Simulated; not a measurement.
Atomic calculation, with input and output: Cu³⁺

Cu³⁺ (Z = 29, 26 electrons) in the configuration [Ar] 3d7 4p1 (3d3/2: 4, 3d5/2: 3, 4p1/2: 1). Computed at this level: Dirac Kohn-Sham, PBE, spin-unpolarised, spherical densities, finite nucleus (the in-house radial solver).

**Results in brief**

- outcome: converged
- total energy: −1651.4445 hartree
- kinetic energy: 1680.3137 hartree
- electron–nucleus energy: −3928.0466 hartree
- Hartree energy: 662.014156 hartree
- exchange–correlation energy: −65.725779 hartree
- radius at density 0.001 e/bohr³: 3.44 bohr
- SCF iterations: 15
- hardware: 1 CPU thread, shared host

**Input file**
```
Z 29
configuration [Ar] 3d4 3d3 4p1 4p0
relativity Dirac
functional pbe,pbe
spin unpolarised
j_filling energy
nucleus finite rms 3.8823 fm
c 137.035999084
```

Energies in input and log are in hartree, lengths in bohr (the nuclear radius in fm).

**Log**
```
1s1/2   1   2.0000        -327.30586048
2s1/2   1   2.0000         -41.21311712
2p1/2   1   2.0000         -36.36618540
2p3/2   1   4.0000         -35.61364025
3s1/2   1   2.0000          -6.28239613
3p1/2   1   2.0000          -4.76516934
3p3/2   1   4.0000          -4.66517352
3d3/2   1   4.0000          -2.15047115
3d5/2   1   3.0000          -2.13741886
4p1/2   1   1.0000          -1.07281277
4p3/2   1   0.0000          -1.06227073
Etot -1651.4444801424456
Ekin 1680.3137084317564
Encl -3928.046566063086
Eh 662.0141560194057
Exc -65.72577853052148
err 1.0040404261466023e-09
it 15
```

**Orbitals**

```csv
orbital,occupation,energy (eV),⟨r⟩ (bohr),outer maximum (bohr)
1s,2,−8906.4,0.05213,0.0341
2s,2,−1121.5,0.2350,0.197
2p1/2,2,−989.574,0.2042,0.156
2p3/2,4,−969.097,0.2075,0.159
3s,2,−170.953,0.6995,0.610
3p1/2,2,−129.667,0.7207,0.609
3p3/2,4,−126.946,0.7301,0.616
3d3/2,4,−58.517,0.8115,0.577
3d5/2,3,−58.162,0.8153,0.579
4p1/2,1,−29.193,2.273,2.00
4p3/2,0,−28.906,2.294,2.02
```

**Slater integrals of the outer shells (hartree)**

```
       integral   value
F0(4p1/2,4p1/2)  0.3959
F2(4p1/2,4p1/2)  0.2112
F0(4p1/2,3d5/2)  0.5058
F2(4p1/2,3d5/2)  0.1201
G1(4p1/2,3d5/2)  0.0465
G3(4p1/2,3d5/2)  0.0414
F0(4p1/2,3d3/2)  0.5061
F2(4p1/2,3d3/2)  0.1196
G1(4p1/2,3d3/2)  0.0461
G3(4p1/2,3d3/2)  0.0411
F0(4p1/2,3p3/2)  0.5114
F2(4p1/2,3p3/2)  0.1077
G0(4p1/2,3p3/2)  0.0267
G2(4p1/2,3p3/2)  0.0321
F0(4p1/2,4p3/2)  0.3941
F2(4p1/2,4p3/2)  0.2103
G0(4p1/2,4p3/2)  0.3939
G2(4p1/2,4p3/2)  0.2102
F0(3d5/2,3d5/2)  1.1298
F2(3d5/2,3d5/2)  0.5315
```

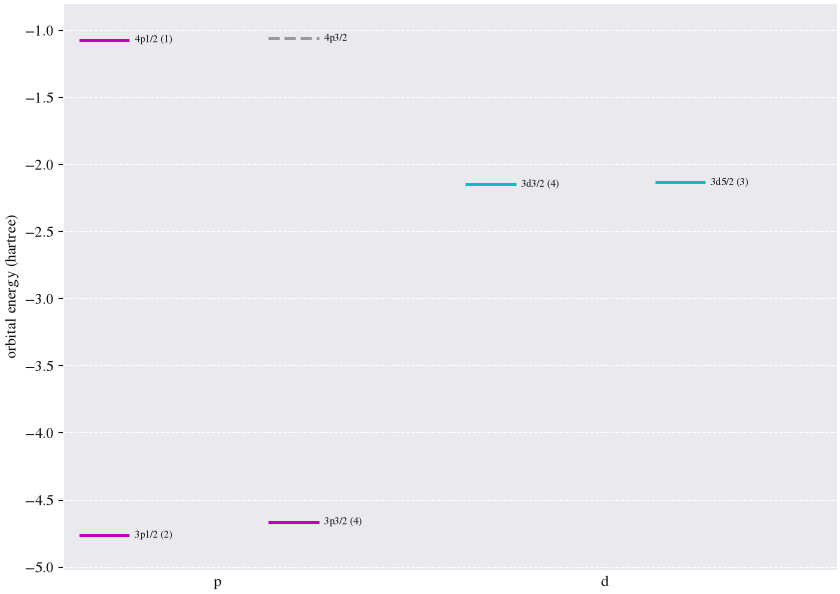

The outer levels are drawn by angular momentum (occupations in brackets, the lower j at the left of each column, empty levels dashed). The highest occupied level is 4p1/2 at −1.07 hartree. From the top down the occupied levels run 4p1/2 (−1.07 hartree), 3d5/2 (−2.14 hartree), 3d3/2 (−2.15 hartree), 3p3/2 (−4.67 hartree), 3p1/2 (−4.77 hartree). The lowest empty level drawn is 4p3/2 at −1.06 hartree. Spin-orbit splittings: 4p 0.0105 hartree, 3d 0.0131 hartree, 3p 0.100 hartree.

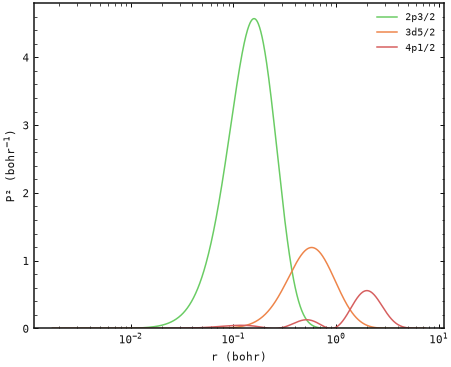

The radial probability densities P² (large components) of 3d5/2, 4p1/2 and 2p3/2. 2p3/2: outer maximum at 0.159 bohr, ⟨r⟩ = 0.207 bohr, 0 nodes, eigenvalue −969.1 eV; 3d5/2: outer maximum at 0.579 bohr, ⟨r⟩ = 0.815 bohr, 0 nodes, eigenvalue −58.2 eV; 4p1/2: outer maximum at 2.00 bohr, ⟨r⟩ = 2.27 bohr, 2 nodes, eigenvalue −29.2 eV.

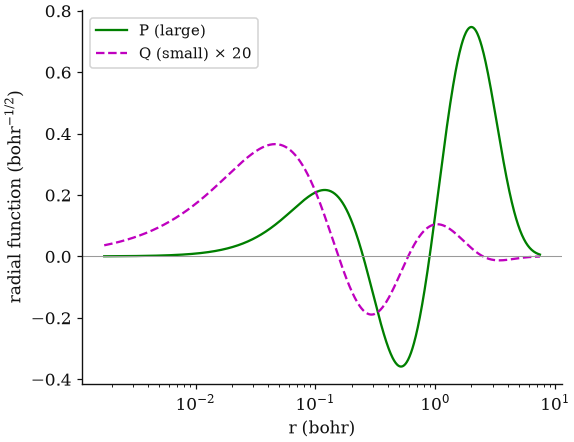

The large and small radial components of one occupied spinor. It is 4p1/2. The spinor has κ = 1: the large component has l = 1 and 2 radial nodes (r = 0.250 and 0.896 bohr), the small one has l = 0. The small component carries 0.0063 % of the norm; ⟨r⟩ = 2.27 bohr and the eigenvalue is −29.2 eV. The nodes of P give n − l − 1 and its extent picks the shell; Q has as many nodes as P for κ < 0 and one more for κ > 0.

The run behind this took 0.08 s of wall time on one thread (processor not recorded).
